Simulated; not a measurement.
# A sum rule for SnS₂

Berndtite-2T (SnS₂), space group P3̄m1 (No. 164), with a = 3.639 Å and c = 5.868 Å. The response was computed with PBE, for independent particles, on a mesh of 6 × 6 × 3 k-points, with Gaussian lines of 0.25 eV full width. The field points across the optic axis.

All transitions between bands add to the electrons' share of the dielectric constant, ε∞, each weighted by the inverse of its energy.

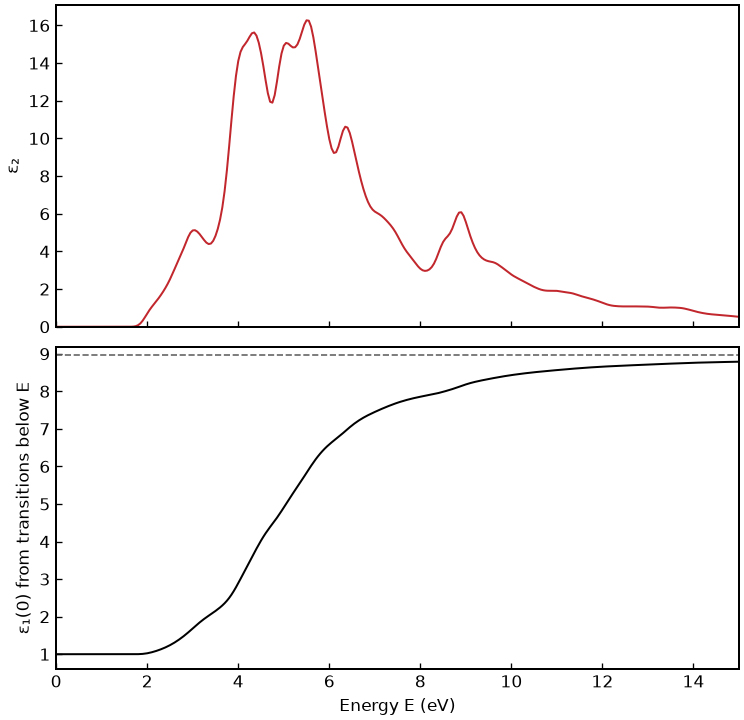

The lower curve adds up the transitions by ε₁(0) = 1 + (2/π) ∫ ε₂(E)/E dE, from zero to the energy on the axis. The dashed line marks where the run's own curve of ε₁ starts, 8.98. Half of what exceeds 1 is reached at 5.0 eV; transitions above 8 eV add 1.12. The integral ends at 8.79, so a small part comes from transitions beyond the plot. Weighted with E instead of 1/E, the same integral counts electrons: up to 15 eV it comes to 13.0 electrons for each SnS₂.

Local fields, left out here, as a rule lower ε∞. The attraction between electron and hole is left out; it would move strength to lower energies. Since PBE tends to underestimate gaps, a measured ε∞ is probably lower. Spin–orbit coupling, sizeable for Sn, isn't included.

The run (SCF and optical response, PBE, SnS2, 3 atoms, k-mesh 7×7×4, cutoff 420 eV, dense mesh 6×6×3) took 13 s on 4 threads of Arm Neoverse V1, shared host.
